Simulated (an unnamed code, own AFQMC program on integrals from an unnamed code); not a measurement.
# BSiH₃ (singlet): AFQMC on the coupled-cluster ladder at scale of all distances = 1.300, cc-pVDZ

How near does AFQMC come to the top of the ladder for BSiH₃ (singlet)?

The runs use the unnamed code, Gaussian basis, and an in-house AFQMC program on its integrals; all values are calculated; cc-pVDZ, frozen cores.

Plan: PBE (unrestricted); r2SCAN (unrestricted); PBE0 (unrestricted); B3LYP (unrestricted); wB97M-V (unrestricted); B2PLYP (unrestricted); CCSD(T) on RHF; CCSDT(Q) on RHF; Phaseless AFQMC, CISD trial on RHF; Phaseless AFQMC, single-determinant trial on RHF; UHF; CCSD(T) on UHF; CCSDT(Q) on UHF; Phaseless AFQMC, CISD trial on UHF; Phaseless AFQMC, single-determinant trial on UHF.

2 further runs of the same task are left out: 2 that didn't finish.

### 1 What is computed

The geometry derives from a PBE0/def2-TZVP stationary point (not a proven minimum). All distances are scaled together.

5 atoms, charge 0, spin multiplicity 1.

Atoms are counted from 1 here; the program's logs count them from 0.

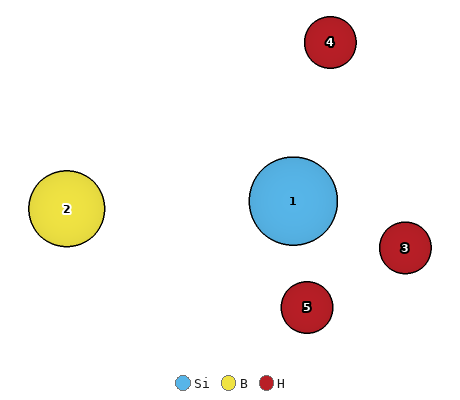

The geometry (silicon blue, boron yellow, hydrogen red); atoms are numbered from 1 in the order of the file.

As a file:

```
Si   -0.66584   -0.00576    0.00056
B     2.10120    0.01816   -0.00177
H    -1.34373    1.81079    0.00380
H    -1.31875   -0.92493    1.57797
H    -1.32145   -0.92030   -1.57841
```

### 2 PBE (unrestricted)

Contents of in.yaml:

```yaml
crystal:
  periodic: [false, false, false]
  atoms:
    - {symbol: Si, position_ang: [-0.665841, -0.005756, 0.000562]}
    - {symbol: B, position_ang: [2.101196, 0.018164, -0.001773]}
    - {symbol: H, position_ang: [-1.343726, 1.810789, 0.003804]}
    - {symbol: H, position_ang: [-1.318749, -0.924927, 1.577969]}
    - {symbol: H, position_ang: [-1.321452, -0.920302, -1.578411]}
basis:
  gaussian: {orbitals: cc-pVDZ}
magnetization: {spin_polarized: true, initial_magnetization: 0}
hamiltonian: {xc: {name: PBE}}
output: {orbitals: {seedname: orbitals}}
```

Run with:

```sh
$ dft run in.yaml --threads 1 --pin off --events-out ev --progress --plain --max-ram 1382MiB
```

What it wrote:

```text
Functional definition: PBE
  name "PBE"
  cite "Perdew, Burke & Ernzerhof, Phys. Rev. Lett. 77, 3865 (1996) doi:10.1103/PhysRevLett.77.3865"
  parent pbe
  parameter kappa = 0.804
  parameter beta = 0.06672455060314922
  exchange = pbe_x(kappa = kappa, mu = beta*pi^2/3)
  correlation = pbe_c(beta = beta)
566 factors; their error is unknown
mean field evaluation 1: about -8588.2206 eV, gradient 8.4e0 eV
mean field evaluation 2: about -8499.3849 eV, gradient 1.0e2 eV
mean field evaluation 4: about -8589.2222 eV, gradient 1.2e0 eV
mean field evaluation 8: about -8589.2417 eV, gradient 1.2e-2 eV
mean field evaluation 16: about -8589.2167 eV, gradient 8.1e-6 eV
mean field evaluation 32: about -8588.0050 eV, gradient 2.2e-4 eV
mean field evaluation 64: about -8588.7081 eV, gradient 1.7e0 eV
mean field evaluation 96: about -8587.9876 eV, gradient 7.0e-1 eV
mean field -8589.21665739 eV, -315.6478901790 hartree, gradient 8.9e-6 eV, S^2 0.000000; 7 other end points of the search recorded, 0 dependent functions left out
reference -8589.21669292 eV, -315.6478914846 hartree; 11, 11 occupied and 36, 36 virtual orbitals, 566 factors
Total energy: -8589.21669292 eV, -315.6478914846 hartree
```

It took 3.2 s on 1 thread of Intel Xeon 6975P-C (Granite Rapids), shared host.

From the report: ⟨S²⟩ of the determinant 0.000 (pure singlet: 0.00).

### 3 r2SCAN (unrestricted)

Changes to in.yaml since step 2:

```diff
@@ -11,3 +11,2 @@
 magnetization: {spin_polarized: true, initial_magnetization: 0}
-hamiltonian: {xc: {name: PBE}}
-output: {orbitals: {seedname: orbitals}}
+hamiltonian: {xc: {name: r2SCAN}}
```

Launched as before.

What it wrote, cut to the lines that bear on the results:

```text
Functional definition: r2SCAN
  name "r2SCAN"
  cite "Furness, Kaplan, Ning, Perdew & Sun, J. Phys. Chem. Lett. 11, 8208 (2020) doi:10.1021/acs.jpclett.0c02405"
  cite "Furness, Kaplan, Ning, Perdew & Sun, J. Phys. Chem. Lett. 11, 9248 (2020) doi:10.1021/acs.jpclett.0c03077"
  parent r2scan
[...]
566 factors; their error is unknown
[...]
mean field -8592.99086569 eV, -315.7865897757 hartree, gradient 7.3e-6 eV, S^2 0.203064; 16 other end points of the search recorded, 0 dependent functions left out
reference -8592.99087737 eV, -315.7865902048 hartree; 11, 11 occupied and 36, 36 virtual orbitals, 566 factors
Total energy: -8592.99087737 eV, -315.7865902048 hartree
```

Run time: 22 s. Hardware: 1 thread of Intel Xeon 6975P-C (Granite Rapids), shared host.

From the report: ⟨S²⟩ of the determinant 0.203 (pure singlet: 0.00).

### 4 PBE0 (unrestricted)

Changes to in.yaml since step 3:

```diff
@@ -11,2 +11,3 @@
 magnetization: {spin_polarized: true, initial_magnetization: 0}
-hamiltonian: {xc: {name: r2SCAN}}
+hamiltonian: {xc: {name: PBE0}}
+output: {orbitals: {seedname: orbitals}}
```

The command is unchanged.

What it wrote, cut to the lines that bear on the results:

```text
Functional definition: PBE0
  name "PBE0"
  cite "Adamo & Barone, J. Chem. Phys. 110, 6158 (1999) doi:10.1063/1.478522"
  cite "Perdew, Burke & Ernzerhof, Phys. Rev. Lett. 77, 3865 (1996) doi:10.1103/PhysRevLett.77.3865"
  parent pbe
[...]
450 factors; integrals over basis functions are off by at most 1.3e-3 eV
[...]
mean field -8589.85049639 eV, -315.6711833325 hartree, gradient 9.6e-6 eV, S^2 0.009116; 7 other end points of the search recorded, 0 dependent functions left out
reference -8589.85052321 eV, -315.6711843182 hartree; 11, 11 occupied and 36, 36 virtual orbitals, 450 factors
Total energy: -8589.85052321 eV, -315.6711843182 hartree
```

Run time: 5.5 s. Hardware: 1 thread of Intel Xeon 6975P-C (Granite Rapids), shared host.

From the report: ⟨S²⟩ of the determinant 0.009 (pure singlet: 0.00).

### 5 B3LYP (unrestricted)

Changes to in.yaml since step 4:

```diff
@@ -11,3 +11,2 @@
 magnetization: {spin_polarized: true, initial_magnetization: 0}
-hamiltonian: {xc: {name: PBE0}}
-output: {orbitals: {seedname: orbitals}}
+hamiltonian: {xc: {name: B3LYP}}
```

Launched as before.

What it wrote, cut to the lines that bear on the results:

```text
Functional definition: B3LYP
  name "B3LYP"
  cite "Stephens, Devlin, Chabalowski & Frisch, J. Phys. Chem. 98, 11623 (1994) doi:10.1021/j100096a001"
  cite "Becke, Phys. Rev. A 38, 3098 (1988) doi:10.1103/PhysRevA.38.3098"
  cite "Lee, Yang & Parr, Phys. Rev. B 37, 785 (1988) doi:10.1103/PhysRevB.37.785"
  cite "Vosko, Wilk & Nusair, Can. J. Phys. 58, 1200 (1980) doi:10.1139/p80-159"
[...]
450 factors; integrals over basis functions are off by at most 1.3e-3 eV
[...]
mean field -8595.21091640 eV, -315.8681751346 hartree, gradient 4.7e-6 eV, S^2 0.000000; 3 other end points of the search recorded, 0 dependent functions left out
reference -8595.21117054 eV, -315.8681844741 hartree; 11, 11 occupied and 36, 36 virtual orbitals, 450 factors
Total energy: -8595.21117054 eV, -315.8681844741 hartree
```

Wall time 1.2 s (1 thread of Intel Xeon 6975P-C (Granite Rapids), shared host).

From the report: ⟨S²⟩ of the determinant 0.000 (pure singlet: 0.00).

### 6 wB97M-V (unrestricted)

Changes to in.yaml since step 5:

```diff
@@ -11,2 +11,3 @@
 magnetization: {spin_polarized: true, initial_magnetization: 0}
-hamiltonian: {xc: {name: B3LYP}}
+hamiltonian: {xc: {name: wB97M-V}}
+output: {orbitals: {seedname: orbitals}}
```

Launched as before.

What it wrote, cut to the lines that bear on the results:

```text
Functional definition: wB97M-V
  name "wB97M-V"
  cite "Mardirossian & Head-Gordon, J. Chem. Phys. 144, 214110 (2016) doi:10.1063/1.4952647"
  cite "Becke, J. Chem. Phys. 107, 8554 (1997) doi:10.1063/1.475007"
  cite "Vydrov & Van Voorhis, J. Chem. Phys. 133, 244103 (2010) doi:10.1063/1.3521275"
  # Of w^i u^j: cxij and so on, Table III.
[...]
  gx(w, u) = 1 - cx + cx01*u + cx10*w
  gss(w, u) = css00 + css04*u^4 + css10*w + css20*w^2 + css43*w^4*u^3
  gos(w, u) = cos00 + cos10*w + (cos20 + cos21*u)*w^2 + (cos60 + cos61*u)*w^6
[...]
      + integral(e_c_pw_mod_opposite_spin*gos(b97_w_opposite, b97_u_opposite)) + vv10(b, c)
450 factors; integrals over basis functions are off by at most 1.3e-3 eV
169 factors; integrals over basis functions are off by at most 1.4e-5 eV
[...]
mean field -8592.99448625 eV, -315.7867228289 hartree, gradient 3.4e-5 eV, S^2 0.000000; 2 other end points of the search recorded, 0 dependent functions left out
reference -8592.99452678 eV, -315.7867243182 hartree; 11, 11 occupied and 36, 36 virtual orbitals, 450 factors
Total energy: -8592.99452678 eV, -315.7867243182 hartree
```

It took 2.7 s on 1 thread of Intel Xeon 6975P-C (Granite Rapids), shared host.

From the report: ⟨S²⟩ of the determinant 0.000 (pure singlet: 0.00).

### 7 B2PLYP (unrestricted)

Changes to in.yaml since step 6:

```diff
@@ -11,3 +11,3 @@
 magnetization: {spin_polarized: true, initial_magnetization: 0}
-hamiltonian: {xc: {name: wB97M-V}}
-output: {orbitals: {seedname: orbitals}}
+hamiltonian: {xc: {name: B2PLYP}}
+correlation: {electrons: outside_noble_gas}
```

The command is unchanged.

What it wrote, cut to the lines that bear on the results:

```text
Functional definition: B2PLYP
  name "B2PLYP"
  cite "Grimme, J. Chem. Phys. 124, 034108 (2006) doi:10.1063/1.2148954"
  cite "Becke, Phys. Rev. A 38, 3098 (1988) doi:10.1103/PhysRevA.38.3098"
  cite "Lee, Yang & Parr, Phys. Rev. B 37, 785 (1988) doi:10.1103/PhysRevB.37.785"
[...]
450 factors; integrals over basis functions are off by at most 1.3e-3 eV
[...]
mean field -8588.14497147 eV, -315.6085064479 hartree, gradient 7.6e-12 eV, S^2 0.074995; 7 other end points of the search recorded, 0 dependent functions left out
6 core orbitals not correlated: weight in the atoms' cores, before any rotation towards them, 1.000 or more for the frozen orbitals, at most 0.000 for the correlated occupied ones
reference -8588.14513444 eV, -315.6085124369 hartree; 5, 5 occupied and 36, 36 virtual orbitals, 450 factors
second order -6.08191437 eV of doubles, -0.00000000 eV of singles
Total energy: -8589.78725132 eV, -315.6688591192 hartree
```

Wall time 57 s (1 thread of Intel Xeon 6975P-C (Granite Rapids), shared host).

From the report: ⟨S²⟩ of the determinant 0.075 (pure singlet: 0.00).

### 8 CCSD(T) on RHF

Changes to in.yaml since step 7:

```diff
@@ -10,4 +10,3 @@
   gaussian: {orbitals: cc-pVDZ}
-magnetization: {spin_polarized: true, initial_magnetization: 0}
-hamiltonian: {xc: {name: B2PLYP}}
-correlation: {electrons: outside_noble_gas}
+magnetization: {spin_polarized: false}
+correlation: {method: ccsd_t, electrons: outside_noble_gas, hamiltonian_folder: ham}
```

The command is unchanged.

What it wrote, cut to the lines that bear on the results:

```text
Functional definition: HF
  name "HF"
  cite "Fock, Z. Phys. 61, 126 (1930) doi:10.1007/BF01340294"
  parent pbe
[...]
450 factors; integrals over basis functions are off by at most 1.3e-3 eV
[...]
mean field -8573.05338176 eV, -315.0539007553 hartree, gradient 7.5e-7 eV, S^2 0.000000; 0 other end points of the search recorded, 0 dependent functions left out; unrestricted orbitals would lower it
6 core orbitals not correlated: weight in the atoms' cores, before any rotation towards them, 1.000 or more for the frozen orbitals, at most 0.000 for the correlated occupied ones
reference -8573.05338176 eV, -315.0539007553 hartree; 5, 5 occupied and 36, 36 virtual orbitals, 450 factors
second order -4.58450058 eV of doubles, -0.00000000 eV of singles
cycle   1  -5.54648251 eV  change   -9.6e-1 eV  update   1.1e-1
[...]
cycle  11  -6.17707642 eV  change   -1.2e-6 eV  update   8.6e-6
perturbative correction -0.23967169 eV, -0.0088077721 hartree
Total energy: -8579.47012987 eV, -315.2897118988 hartree
```

Run time: 0.39 s. Hardware: 1 thread of Intel Xeon 6975P-C (Granite Rapids), shared host.

From the report: correlation -6.4167 eV; T1 0.020; largest double amplitude 0.13.

This run also writes the integrals to the folder ham.

### 9 CCSDT(Q) on RHF

Changes to in.yaml since step 8:

```diff
@@ -11,2 +11,2 @@
 magnetization: {spin_polarized: false}
-correlation: {method: ccsd_t, electrons: outside_noble_gas, hamiltonian_folder: ham}
+correlation: {method: ccsdt_q, electrons: outside_noble_gas}
```

Launched as before.

What it wrote, cut to the lines that bear on the results:

```text
Functional definition: HF
  name "HF"
  cite "Fock, Z. Phys. 61, 126 (1930) doi:10.1007/BF01340294"
  parent pbe
[...]
888 factors; integrals over basis functions are off by at most 1.3e-7 eV
[...]
mean field -8573.05337316 eV, -315.0539004394 hartree, gradient 7.5e-7 eV, S^2 0.000000; 0 other end points of the search recorded, 0 dependent functions left out; unrestricted orbitals would lower it
6 core orbitals not correlated: weight in the atoms' cores, before any rotation towards them, 1.000 or more for the frozen orbitals, at most 0.000 for the correlated occupied ones
reference -8573.05337316 eV, -315.0539004394 hartree; 5, 5 occupied and 36, 36 virtual orbitals, 888 factors
second order -4.58460445 eV of doubles, -0.00000000 eV of singles
cycle   1  -5.54651812 eV  change   -9.6e-1 eV  update   1.2e-1
[...]
cycle  20  -6.47963483 eV  change    7.7e-7 eV  update   4.3e-7
perturbative correction -0.01595134 eV, -0.0005862010 hartree
Total energy: -8579.54895934 eV, -315.2926088285 hartree
```

Wall time 4.2 s (1 thread of Intel Xeon 6975P-C (Granite Rapids), shared host).

From the report: correlation -6.4956 eV; T1 0.021; largest double amplitude 0.15.

### 10 Phaseless AFQMC, CISD trial on RHF

It reads the integrals that the CCSD(T) run on this determinant wrote.

Run with:

```sh
$ afqmc ham --method phaseless --trial cisd --walkers 60 --populations 1 --least-time 40 --time-step 0.005 --steps-per-block 50 --equilibration-blocks 40 --max-blocks 300 --target-error 0.00076 --factor-cut 1e-05 --seed 5631 --release-times 0.24,0.51,0.99,1.62,2.4 --release-step 0.03 --release-every 4 --taylor-order 6
```

What it wrote:

```text
orbitals 41  electrons 5 5  factors 290 of 450
reference energy -315.05390076 Eh
CCSD correlation -0.22700285 Eh in 12 cycles, weight of the determinant in the CISD state 0.8015
energy of the start -315.280904 Eh
 block  time / (1/Eh)  mean weight  energy / Eh
     1     0.250  0.9999  -315.276047
     2     0.500  0.9984  -315.275674
     3     0.750  0.9996  -315.276089
     4     1.000  1.0012  -315.279210
     5     1.250  0.9990  -315.280244
     6     1.500  0.9997  -315.282396
     7     1.750  1.0010  -315.284355
     8     2.000  1.0001  -315.286858
     9     2.250  0.9966  -315.291002
    10     2.500  0.9830  -315.285032
    15     3.750  1.0000  -315.285078
    22     5.500  0.9979  -315.292204
    29     7.250  1.0024  -315.290377
    36     9.000  1.0004  -315.292961
    43    10.750  0.9997  -315.284986
    50    12.500  1.0015  -315.286339
    57    14.250  1.0008  -315.284416
    64    16.000  1.0005  -315.291068
    71    17.750  0.9977  -315.280327
    78    19.500  1.0009  -315.311766
    85    21.250  1.0026  -315.292819
    92    23.000  0.9999  -315.293046
    99    24.750  1.0012  -315.288034
   106    26.500  1.0009  -315.293213
   113    28.250  1.0008  -315.283426
   120    30.000  1.0008  -315.295617
   127    31.750  1.0002  -315.292560
   134    33.500  0.9986  -315.289711
   141    35.250  1.0000  -315.287177
   148    37.000  0.9979  -315.275786
   155    38.750  1.0011  -315.294243
   162    40.500  1.0011  -315.296508
   169    42.250  1.0019  -315.289755
   176    44.000  1.0014  -315.314741
   183    45.750  1.0005  -315.284939
   190    47.500  1.0004  -315.289263
   197    49.250  0.9988  -315.283612
   204    51.000  0.9996  -315.289304
   211    52.750  0.9996  -315.295837
   218    54.500  1.0003  -315.296399
   225    56.250  0.9997  -315.289489
   232    58.000  0.9996  -315.292886
   239    59.750  0.9988  -315.290845
   246    61.500  1.0009  -315.290861
   253    63.250  0.9995  -315.291673
   260    65.000  1.0001  -315.295474
   267    66.750  1.0014  -315.287730
   274    68.500  1.0014  -315.293729
blocks merged  error / Eh  count
     1  0.000423  240
     2  0.000553  120
     4  0.000650  60
     8  0.000728  30
    16  0.000797  15
released: time / (1/Eh)  energy / Eh  error  mean overlap
  0.24  -315.292296  0.001100  0.9991
  0.51  -315.291887  0.000815  1.0063
  0.99  -315.292510  0.000774  0.9906
  1.62  -315.293510  0.001069  0.9747
  2.40  -315.293367  0.001013  0.9710
energy -315.290946 +/- 0.000728 Eh
```

Energy -8579.5037 ± 0.0198 eV. Caveats: constraint bias not in the error.

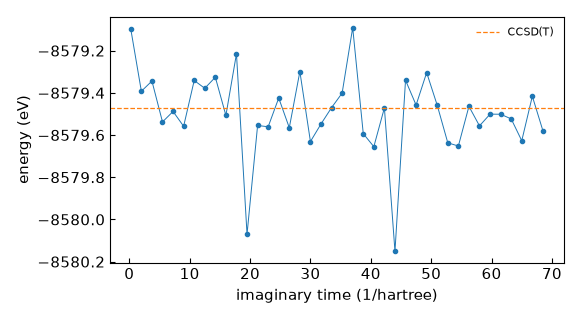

Block energies along the walk.

### 11 Phaseless AFQMC, single-determinant trial on RHF

It reads the integrals that the CCSD(T) run on this determinant wrote.

Run with:

```sh
$ afqmc ham --method phaseless --trial hf --walkers 120 --populations 1 --least-time 40 --time-step 0.005 --steps-per-block 20 --equilibration-blocks 160 --max-blocks 600 --target-error 0.00228 --factor-cut 1e-05 --seed 9499 --taylor-order 6
```

What it wrote:

```text
orbitals 41  electrons 5 5  factors 290 of 450
reference energy -315.05390076 Eh
CCSD correlation -0.22700285 Eh in 12 cycles, weight of the determinant in the CISD state 0.8015
energy of the start -315.053901 Eh
 block  time / (1/Eh)  mean weight  energy / Eh
     1     0.100  1.0020  -315.082827
     2     0.200  1.0007  -315.106664
     3     0.300  1.0009  -315.125405
     4     0.400  1.0005  -315.146737
     5     0.500  1.0008  -315.156019
     6     0.600  1.0004  -315.165714
     7     0.700  1.0005  -315.178291
     8     0.800  1.0007  -315.185990
     9     0.900  1.0008  -315.205598
    10     1.000  1.0002  -315.211973
    15     1.500  1.0006  -315.243697
    29     2.900  1.0000  -315.280753
    43     4.300  0.9989  -315.271687
    57     5.700  0.9924  -315.313999
    71     7.100  0.9994  -315.339891
    85     8.500  0.9999  -315.300831
    99     9.900  0.9993  -315.286261
   113    11.300  0.9989  -315.301886
   127    12.700  1.0000  -315.259054
   141    14.100  0.9995  -315.267576
   155    15.500  0.9997  -315.276990
   169    16.900  0.9986  -315.260471
   183    18.300  0.9983  -315.271919
   197    19.700  0.9989  -315.263260
   211    21.100  1.0012  -315.291346
   225    22.500  0.9997  -315.295605
   239    23.900  1.0005  -315.316919
   253    25.300  1.0008  -315.271538
   267    26.700  1.0005  -315.271456
   281    28.100  0.9993  -315.253950
   295    29.500  1.0006  -315.272892
   309    30.900  1.0002  -315.291242
   323    32.300  0.9981  -315.265770
   337    33.700  1.0005  -315.277802
   351    35.100  1.0020  -315.297606
   365    36.500  0.9996  -315.267529
   379    37.900  1.0007  -315.262638
   393    39.300  0.9993  -315.267894
   407    40.700  1.0009  -315.283751
   421    42.100  0.9991  -315.290411
   435    43.500  0.9991  -315.296722
   449    44.900  0.9999  -315.270086
   463    46.300  0.9988  -315.273792
   477    47.700  1.0004  -315.279694
   491    49.100  1.0008  -315.285790
   505    50.500  1.0009  -315.275806
   519    51.900  0.9995  -315.278419
   533    53.300  1.0002  -315.273335
   547    54.700  0.9980  -315.271946
blocks merged  error / Eh  count
     1  0.000786  400
     2  0.001014  200
     4  0.001282  100
     8  0.001543  50
    16  0.001757  25
    32  0.002316  12
energy -315.282334 +/- 0.001757 Eh
```

Energy -8579.2694 ± 0.0478 eV. Caveats: constraint bias not in the error. The error still grows with block length (0.0420 to 0.0630 eV), so the bar may be too small.

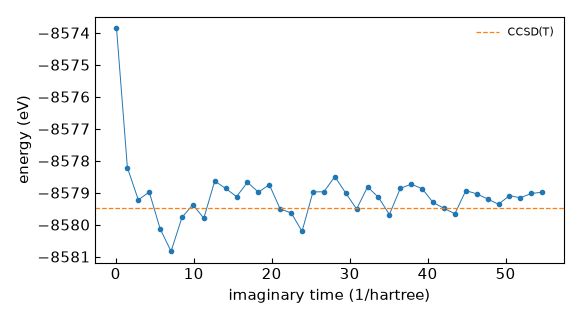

Block energies along the walk.

### 12 UHF

Changes to in.yaml since step 9:

```diff
@@ -10,3 +10,4 @@
   gaussian: {orbitals: cc-pVDZ}
-magnetization: {spin_polarized: false}
-correlation: {method: ccsdt_q, electrons: outside_noble_gas}
+magnetization: {spin_polarized: true, initial_magnetization: 0}
+hamiltonian: {xc: hf}
+output: {orbitals: {seedname: orbitals}}
```

Run with:

```sh
$ dft run in.yaml --threads 1 --pin off --events-out ev --progress --plain --max-ram 1382MiB
```

What it wrote, cut to the lines that bear on the results:

```text
Functional definition: HF
  name "HF"
  cite "Fock, Z. Phys. 61, 126 (1930) doi:10.1007/BF01340294"
  parent pbe
[...]
450 factors; integrals over basis functions are off by at most 1.3e-3 eV
[...]
mean field -8573.15659111 eV, -315.0576936290 hartree, gradient 2.3e-6 eV, S^2 0.489333; 6 other end points of the search recorded, 0 dependent functions left out
reference -8573.15659111 eV, -315.0576936290 hartree; 11, 11 occupied and 36, 36 virtual orbitals, 450 factors
Total energy: -8573.15659111 eV, -315.0576936290 hartree
```

It took 1.5 s on 1 thread of Intel Xeon 6975P-C (Granite Rapids), shared host.

From the report: ⟨S²⟩ of the determinant 0.489 (pure singlet: 0.00).

### 13 CCSD(T) on UHF

Changes to in.yaml since step 12:

```diff
@@ -11,3 +11,2 @@
 magnetization: {spin_polarized: true, initial_magnetization: 0}
-hamiltonian: {xc: hf}
-output: {orbitals: {seedname: orbitals}}
+correlation: {method: ccsd_t, electrons: outside_noble_gas, hamiltonian_folder: ham}
```

Launched as before.

What it wrote, cut to the lines that bear on the results:

```text
Functional definition: HF
  name "HF"
  cite "Fock, Z. Phys. 61, 126 (1930) doi:10.1007/BF01340294"
  parent pbe
[...]
450 factors; integrals over basis functions are off by at most 1.3e-3 eV
[...]
mean field -8573.15659104 eV, -315.0576936266 hartree, gradient 2.1e-6 eV, S^2 0.489332; 18 other end points of the search recorded, 0 dependent functions left out
determinant -8573.15659104 eV, -315.0576936266 hartree, with singles and doubles -8579.14146733 eV, -315.2776337733 hartree
determinant -8572.57229809 eV, -315.0362212567 hartree, with singles and doubles -8577.94853619 eV, -315.2337943626 hartree
determinant -8569.68228342 eV, -314.9300151764 hartree, with singles and doubles -8574.99779137 eV, -315.1253564906 hartree
determinant -8573.05338176 eV, -315.0539007553 hartree, with singles and doubles -8579.23104463 eV, -315.2809256786 hartree
6 core orbitals not correlated: weight in the atoms' cores, before any rotation towards them, 1.000 or more for the frozen orbitals, at most 0.000 for the correlated occupied ones
reference -8573.15659104 eV, -315.0576936266 hartree; 5, 5 occupied and 36, 36 virtual orbitals, 450 factors
second order -4.18385796 eV of doubles, -0.00000000 eV of singles
cycle   1  -5.98951100 eV  change   -4.6e-3 eV  update   1.5e-2
[...]
cycle  15  -6.05437317 eV  change    4.6e-6 eV  update   4.7e-6
perturbative correction -0.25041577 eV, -0.0092026099 hartree
Total energy: -8579.46137999 eV, -315.2893903468 hartree
```

It took 5.5 s on 1 thread of Intel Xeon 6975P-C (Granite Rapids), shared host.

From the report: ⟨S²⟩ of the determinant 0.489 (pure singlet: 0.00); correlation -6.3048 eV; T1 0.101; largest double amplitude 0.11.

This run also writes the integrals to the folder ham.

(Continued in part 2 of 2.)
